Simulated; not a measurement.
Run report: TaF3, single-point calculation

- system: TaF3 (Pm-3m, 4 atoms in the cell)
- method: DFT LDA, scalar-relativistic, plane waves, PAW, no spin polarisation

The structure derives from an entry of the Crystallography Open Database. It belongs to a series of runs on one base structure; here: no spin polarisation. Figures and captions count atoms from 1; the log counts them from 0 in places.

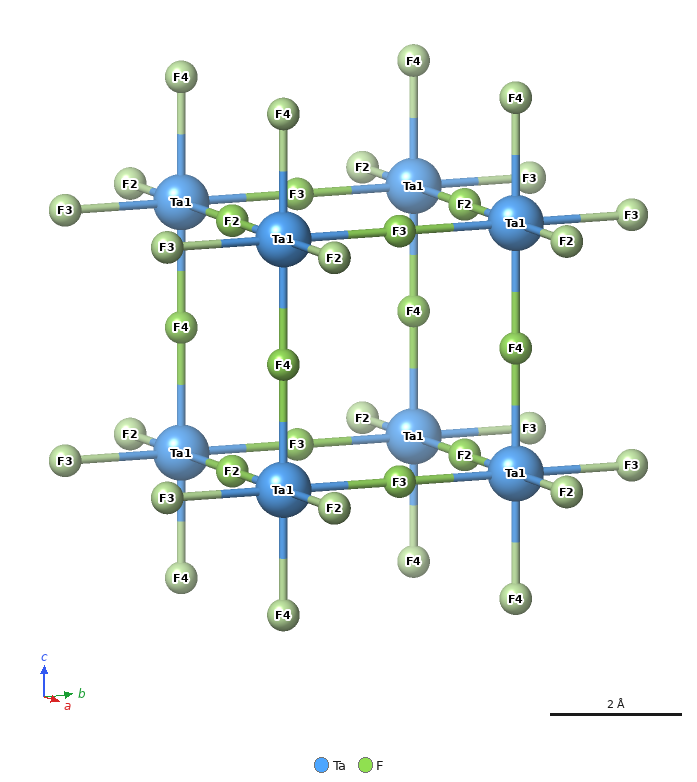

*The input geometry (ball-and-stick view of the cell of the calculation, seen slightly off an axis; neighbours outside the cell are drawn fainter; atoms are numbered from 1 in the order of the input).*

Near neighbours in the crystal (not all of them lie inside the picture): Ta has 6 F at 1.95 Å; F has 2 Ta at 1.95 Å.

Input file:
```yaml
crystal:
  lattice:
    - [3.9012005946, 0.0, 0.0]
    - [0.0, 3.9012005946, 0.0]
    - [0.0, 0.0, 3.9012005946]
  atoms:
    - { symbol: Ta, position: [0.0, 0.0, 0.0] }
    - { symbol: F, position: [0.5, 0.0, 0.0] }
    - { symbol: F, position: [0.0, 0.5, 0.0] }
    - { symbol: F, position: [0.0, 0.0, 0.5] }
basis:
  ecutwfc: 420
  ecutrho_ratio: 4
kpoints:
  mp_grid: { grid: [10, 10, 10] }
hamiltonian:
  xc: lda
scf:
  occupations: { method: gaussian, width: 0.05 }
output:
  forces: true
  stress: true
  eigenvalues: true
```

Hardware: 4 threads of Arm Neoverse V1, 24 GiB of memory available, shared host.

Launch command:
```bash
dft run input.yaml --threads 4 --pin off --max-ram 9216MiB --backend cpu --events-out ev --progress --plain --runs-dir out
```

The program's output:
```
Engine: dft, aarch64-unknown-linux-gnu
Pseudopotentials: kind: paw
Pseudopotential: Ta, paw, valence charge 13, recommended cutoff 420 eV (normal), Ta.paw
Pseudopotential: F, paw, valence charge 7, recommended cutoff 420 eV (normal), F.paw
Functional definition: SPW92
  exchange = slater_x
  correlation = pw_c
Crystal: 4 atoms, lattice volume = 59.374 Å³
Basis set: ecut = 420 eV, 1189 PW (Γ)
Bands: 21, of which v1, the nominal top of the filled ones, is band 17 counted from 1 (16 counted from 0)
Symmetry: 48 space group operations
Space group: Pm-3m (ITA 221), of the structure as read, at distance tolerance 3.9e-5 Å
k-points: 56 of 1000
Non-local potential: Ta, projectors of the file, l = 0: 3, l = 1: 2, l = 2: 2, l = 3: 1
Non-local potential: F, projectors of the file, l = 0: 2, l = 1: 2, l = 2: 1
PAW form: soft (Blöchl's): semilocal exchange-correlation on the pseudo side does not see the compensation charge
PAW frozen core: Ta, regenerated for the run's functional, and the local potential with it (the file was generated under x = pbe(κ = 0.804, μ = 0.2195149727645171), c = pbe(β = 0.06672455060314922))
PAW frozen core: F, regenerated for the run's functional, and the local potential with it (the file was generated under x = pbe(κ = 0.804, μ = 0.2195149727645171), c = pbe(β = 0.06672455060314922))
PAW one-centre angular grid: Ta, 590 points (default); XC on 64 Gauss nodes
PAW one-centre angular grid: F, 110 points (default); XC on 64 Gauss nodes
Initial density: superposition of atomic densities (neutral atoms: chi_scale 0, normalization atom), corrected by the library's trained network
Initial wavefunctions: pseudopotential atomic-orbital guess
Functional: x = slater, c = lda
SCF iter   1: F=—  HF=-12064.863315 eV  |F-HF|=—  |Δ(HF+E_count)|=         —  Δρ=2.03e-2  dr2=1.67e-1  ethr=1.77e-3  ⟨swp⟩=6.0  Hψ=5690  notcnv=0
preconditioner: auto → LDOS  [metal: Δε(μ)=0.052 eV  Ē_g=15.104 eV  σ=0.050 eV  W_gap=0.43  n_scr=18 (ndim 8)  ℏωp=24.6 eV  f_vac=0.260  D(μ)=3.72/eV (n_scr^D=32)  β→1.0]
SCF iter   2: F=—  HF=-12064.824293 eV  |F-HF|=—  |Δ(HF+E_count)|=   3.90e-2  Δρ=9.19e-3  dr2=2.31e-2  ethr=4.92e-4  ⟨swp⟩=2.0  Hψ=2482  notcnv=0  defer=22
SCF iter   3: F=—  HF=-12064.817516 eV  |F-HF|=—  |Δ(HF+E_count)|=   6.78e-3  Δρ=3.31e-3  dr2=5.90e-3  ethr=6.81e-5  ⟨swp⟩=2.0  Hψ=2078  notcnv=0  defer=22
SCF iter   4: F=—  HF=-12064.816016 eV  |F-HF|=—  |Δ(HF+E_count)|=   1.50e-3  Δρ=9.01e-4  dr2=6.96e-4  ethr=1.73e-5  ⟨swp⟩=2.5  Hψ=1794  notcnv=0  defer=22
SCF iter   5: F=—  HF=-12064.815781 eV  |F-HF|=—  |Δ(HF+E_count)|=   2.35e-4  Δρ=1.87e-4  dr2=2.46e-5  ethr=2.05e-6  ⟨swp⟩=2.4  Hψ=1823  notcnv=0  defer=22
SCF iter   6: F=—  HF=-12064.815772 eV  |F-HF|=—  |Δ(HF+E_count)|=   9.55e-6  Δρ=3.07e-5  dr2=7.88e-7  ethr=7.24e-8  ⟨swp⟩=2.3  Hψ=1805  notcnv=0  defer=22
SCF iter   7: F=-12064.815771 eV  HF=-12064.815771 eV  |F-HF|=2.02e-9  |Δ(HF+E_count)|=   2.31e-7  Δρ=2.55e-6  dr2=5.23e-9  ethr=2.94e-10  ⟨swp⟩=7.5  Hψ=5650  notcnv=0
SCF 1 converged in 7 iterations: F = -12064.815771 eV  dr2 = 5.23e-9
  greatest PAW one-centre occupation: 1.000 electrons in one spin orbital (limit 2), on the Ta atom at site 0 (counted from 0), in its partial waves of l = 0
```

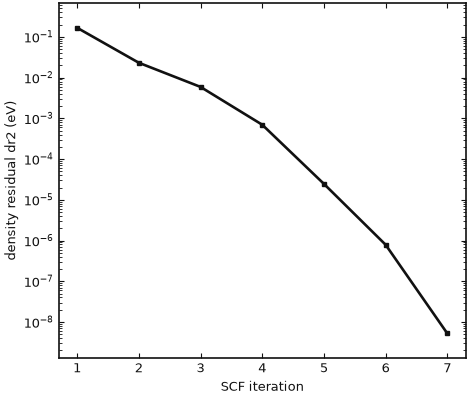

*Convergence of the self-consistent field: density residual dr2 against the SCF iteration.*

The residual falls at every step.

```
SCF converged after 7 iterations
Free energy (F): -12064.815771 eV
Harris-Foulkes:  -12064.815771 eV  (|F-HF|=2.02e-9)
Internal energy: -12064.811144 eV  (E = F + TS)
E sigma→0 (E₀):  -12064.813458 eV
Entropy (-TS):   -0.004628 eV (-1.157 meV/atom)
Fermi energy:    9.669713 eV
--- Per-component energies (eV) ---
  E_band       = -383.980461
  E_kinetic    = 992.261961
  E_local      = -3353.481100  (includes V_loc(G=0)·N_el)
  E_nonlocal   = 250.065717
  E_hartree    = 1277.664577
  E_xc         = -450.296496
  E_vxc        = -506.166850  (∫ρ·V_xc dr)
  E_paw        = -8714.207411  (= ΣΔE_a)
  E_vpaw       = -321.991876  (= ΣTr[D̂ρ^β])
  E_aug_tail   = 0.005814  (compensation charges beyond the density's cutoff)
  E_ewald      = -2067.422864
  E_core_change = 0.598658  (= ΣΔE_core)
  E_smearing   = -0.004628  (= −TS)
  E_closure    = -0.000000  (closes the sum)
  Σ components = -12064.815771   (vs F -12064.815771, Δ=0.00e0)
--- Forces (eV/Å), atoms counted from 1 ---
  atom   1  Ta     0.00000000    -0.00000000    -0.00000000
  atom   2  F     -0.00000000    -0.00000000     0.00000000
  atom   3  F      0.00000000    -0.00000000     0.00000000
  atom   4  F      0.00000000    -0.00000000     0.00000000
  max |Σ_I F_I| component: 2.91e-29 eV/Å
--- Stress (GPa, compression-positive) ---
       15.631082       0.000000       0.000000
        0.000000      15.631082       0.000000
        0.000000       0.000000      15.631082
  P = ⅓ Tr σ = 15.6311 GPa (156.311 kbar)
--- Band table (eV; the first three rows and the last of 56) ---
  k-point 0: bands = ["-60.3659", "-27.2265", "-27.2265", "-27.2265", "-18.9061", "-18.5824", "-18.5824", "-0.3944", "-0.3944", "-0.3944", "0.5542", "0.5542", "0.5542", "0.5916", "0.5916", "0.5916", "8.4467", "8.4467", "8.4467", "9.0441", "12.3206"]
  k-point 1: bands = ["-60.3658", "-27.2635", "-27.2259", "-27.2259", "-18.8696", "-18.5817", "-18.5031", "-0.5738", "-0.3903", "-0.3903", "0.4125", "0.4941", "0.4941", "0.5407", "0.5825", "0.5825", "8.4551", "8.6022", "8.6022", "9.1995", "12.3336"]
  k-point 2: bands = ["-60.3654", "-27.3576", "-27.2243", "-27.2243", "-18.8235", "-18.5798", "-18.2415", "-1.1828", "-0.3776", "-0.3776", "0.1434", "0.3197", "0.3197", "0.5050", "0.5826", "0.5826", "8.4773", "9.0083", "9.0083", "9.6203", "12.3667"]
  k-point 55: bands = ["-60.3615", "-27.5724", "-27.5724", "-27.5724", "-17.4123", "-17.4123", "-17.4123", "-2.9245", "-2.9245", "-2.8912", "-1.6013", "-1.6013", "-1.6013", "1.2267", "1.2267", "1.2267", "11.5132", "11.5132", "11.5132", "13.1036", "17.1717"]
```

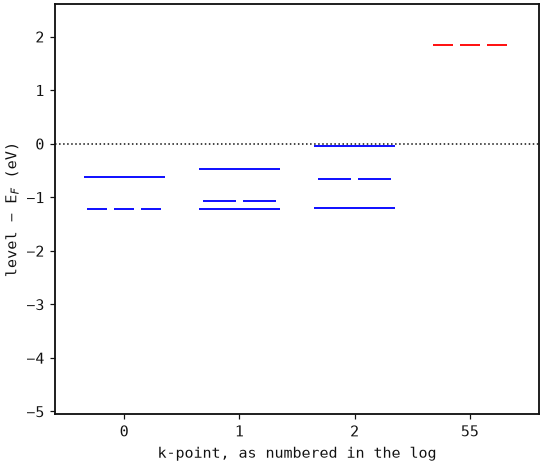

*Kohn–Sham levels near the Fermi level (dotted) at the few k-points that the log prints; levels within 0.02 eV of each other stand side by side.*

The system is metallic on the full mesh.

Summary:

| quantity | value |
| --- | --- |
| outcome | converged |
| space group (tolerance 0.01 Å) | Pm-3m (221) |
| electrons treated | 34 |
| free energy | −12064.8158 eV |
| Fermi energy | 9.670 eV |
| gap on the k-point mesh | none (metallic) |
| pressure | 15.63 GPa |
| largest force (length of the vector) | under 0.001 eV/Å |
| wall time | 1.3 s (CPU time 4.4 s) |
| peak memory | 0.36 GiB |

Remarks:

Spin–orbit coupling is left out, which matters for Ta. The cell is under a pressure of 15.6 GPa at this level, so it is not at its equilibrium volume.
